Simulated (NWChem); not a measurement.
**CO (carbon monoxide) at B3LYP/def2-TZVP**

Aim: the vertical ionisation energy of CO (carbon monoxide) at B3LYP/def2-TZVP, from 2 runs. 

Program for the calculation: NWChem 7.3.0.

3 further runs of the same task are left out: 3 set aside as unsound or not needed.

**The experiment to reproduce.**

NIST CCCBDB quotes, for the gas: vertical ionisation energy 14.01 eV.

The runs below are set against these values where they give the same quantity.

### 1 The structure to begin with

The species is CO (2 atoms), meant as a singlet with charge 0. SMILES: `[C-]#[O+]`. Geometry: relaxed at PBE0-D4/def2-TZVP.

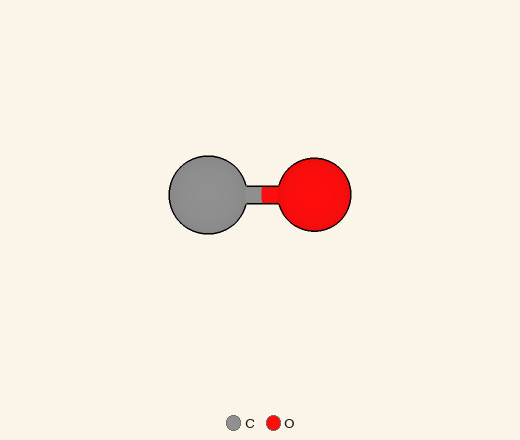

Viewed from a chosen angle; carbon grey, oxygen red.

### 2 The energy at B3LYP/def2-TZVP

co.xyz reads:

```xyz
2
CO
C      0.479900    -0.155100     0.247200
O     -0.479900     0.155100    -0.247200
```

co.nw reads:

```
start co
title "CO"
memory stack 880 mb heap 220 mb global 1100 mb
geometry noautosym nocenter noautoz
   load co.xyz
end
basis spherical bse
   C library def2-TZVP
   O library def2-TZVP
end
dft
   xc b3lyp
   grid fine
   convergence energy 1e-08
   iterations 100
   mulliken
   print low
end
task dft
```

The run is started by

```sh
nwchem co.nw > co.out
```

The log of the run:

```text
[...]
 d= 0,ls=0.0,diis     1   -113.3114858891 -1.36D+02  1.16D-02  5.29D-01     0.4
[...]
 d= 0,ls=0.0,diis     7   -113.3625201445 -9.38D-09  2.91D-07  1.41D-09     1.9
         Total DFT energy =     -113.362520144486
      One electron energy =     -198.569364262641
           Coulomb energy =       76.500597158646
    Exchange-Corr. energy =      -13.905537971546
 Nuclear repulsion energy =       22.611784931054
[...]
      Total Density - Mulliken Population Analysis
     ---------------------------------------------
    Atom       Charge   Shell Charges
 -----------   ------   -------------------------------------------------------
    1 C    6     6.01   0.86  1.11  0.66  0.82  0.42  1.07  0.78  0.17  0.04  0.07  0.01
    2 O    8     7.99   0.79  1.18  0.63  0.88  0.28  1.90  1.69  0.61  0.01  0.02  0.00
[...]
```

Run time: 2.5 s. Hardware: 1 thread of Intel Xeon Platinum 8488C (Sapphire Rapids), shared host; peak memory 0.11 GiB.

### 3 The doublet cation at the same level

calc.nw reads:

```
start calc
memory total 2200 mb
charge 1
geometry noautosym nocenter noautoz
  C        0.479900      -0.155100       0.247200
  O       -0.479900       0.155100      -0.247200
end
basis spherical bse
  * library def2-TZVP
end
dft
  xc b3lyp
  mult 2
  grid fine
  convergence energy 1e-08
  maxiter 100
  mulliken
  print low
end
task dft energy
```

The run is started by

```sh
nwchem calc.nw > calc.out
```

The log of the run:

```text
[...]
 d= 0,ls=0.0,diis     1   -112.4771017298 -1.35D+02  1.52D-02  1.02D+00     0.5
[...]
 d= 0,ls=0.0,diis    12   -112.8417032412 -1.47D-10  1.97D-08  9.08D-12     4.3
[...]
         Total DFT energy =     -112.841703241239
      One electron energy =     -192.828731203439
           Coulomb energy =       70.917500441190
    Exchange-Corr. energy =      -13.542257410044
 Nuclear repulsion energy =       22.611784931054
[...]
      Total Density - Mulliken Population Analysis
     ---------------------------------------------
    Atom       Charge   Shell Charges
 -----------   ------   -------------------------------------------------------
    1 C    6     5.29   0.86  1.11  0.62  0.58  0.06  1.09  0.78  0.07  0.03  0.06  0.01
    2 O    8     7.71   0.79  1.18  0.66  0.91  0.28  1.82  1.61  0.42  0.01  0.03  0.00
[...]
      <S2> =      0.7653 (Exact =     0.7500)
[...]
```

Wall time 5.1 s (1 thread of Intel Xeon Platinum 8488C (Sapphire Rapids), shared host); peak memory 0.11 GiB.

### 4 Results

Level: B3LYP/def2-TZVP.

| quantity | value |
| --- | --- |
| singlet CO: total energy | -113.36252 Eh |
| doublet cation: total energy | -112.84170 Eh |
| doublet cation: ⟨S²⟩ | 0.765 |
| vertical ionisation energy (to the doublet cation) | 14.172 eV |

What this shows: The vertical ionisation energy comes to 14.17 eV (1367 kJ/mol). The measured vertical value is 14.01 eV (NIST CCCBDB): this level is 0.16 eV (1.2 %) too high.
